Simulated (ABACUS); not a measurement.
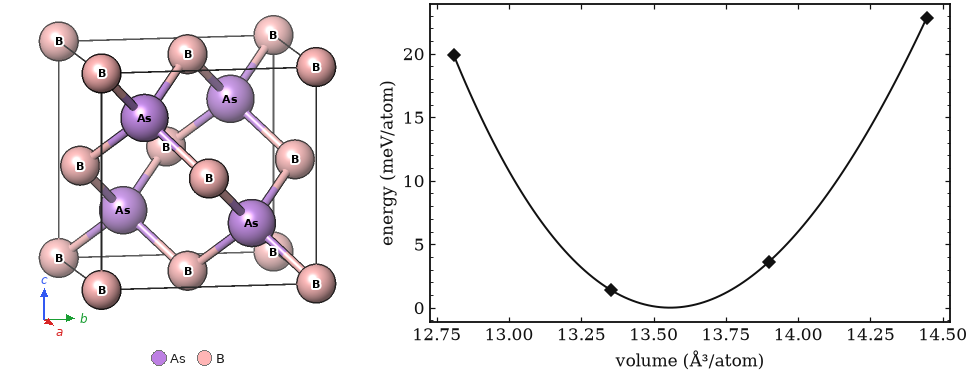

Plotted: energy against volume for BAs, space group F-43m (No. 216). The conventional cell is drawn beside the plot.

The given structure:
```cif
data_structure
_symmetry_space_group_name_H-M 'P 1'
_symmetry_Int_Tables_number 1
_cell_length_a 3.3778
_cell_length_b 3.3778
_cell_length_c 3.3778
_cell_angle_alpha 60.000
_cell_angle_beta 60.000
_cell_angle_gamma 60.000
_cell_volume 27.25
loop_
_atom_site_label
_atom_site_type_symbol
_atom_site_fract_x
_atom_site_fract_y
_atom_site_fract_z
_atom_site_occupancy
As1 As 0.75000 0.75000 0.75000 1
B1 B 0.00000 0.00000 0.00000 1
```

Calculation (ABACUS 3.10.1): DFT in plane waves or numerical atomic orbitals with pseudopotentials, no spin polarisation; energies at scaled volumes of the given cell, shape and fractions fixed, counted from the fit's minimum, third-order Birch-Murnaghan fit. Level: PBEsol.

- k mesh: 8×8×8
- occupations: Fermi–Dirac
- smearing width: 0.05 eV
- potentials: PseudoDojo NC SR 0.4.1 PBEsol standard
- wave cutoff: 1143 eV
- density cutoff: 4572 eV
- program settings: basis pw

> Give the fitted equation-of-state parameters.

A third-order Birch–Murnaghan fit gives V0 = 13.56 Å³/atom, B0 = 140 GPa and B′ = 4.1.

Cost: 4 of the runs behind this (PBEsol equation of state; inputs of 2 atoms) needed 4.8 to 4.9 s of wall time each, on 4 MPI ranks of Intel Xeon Platinum 8375C (Ice Lake). The hosts were shared with other jobs, which can slow a run.
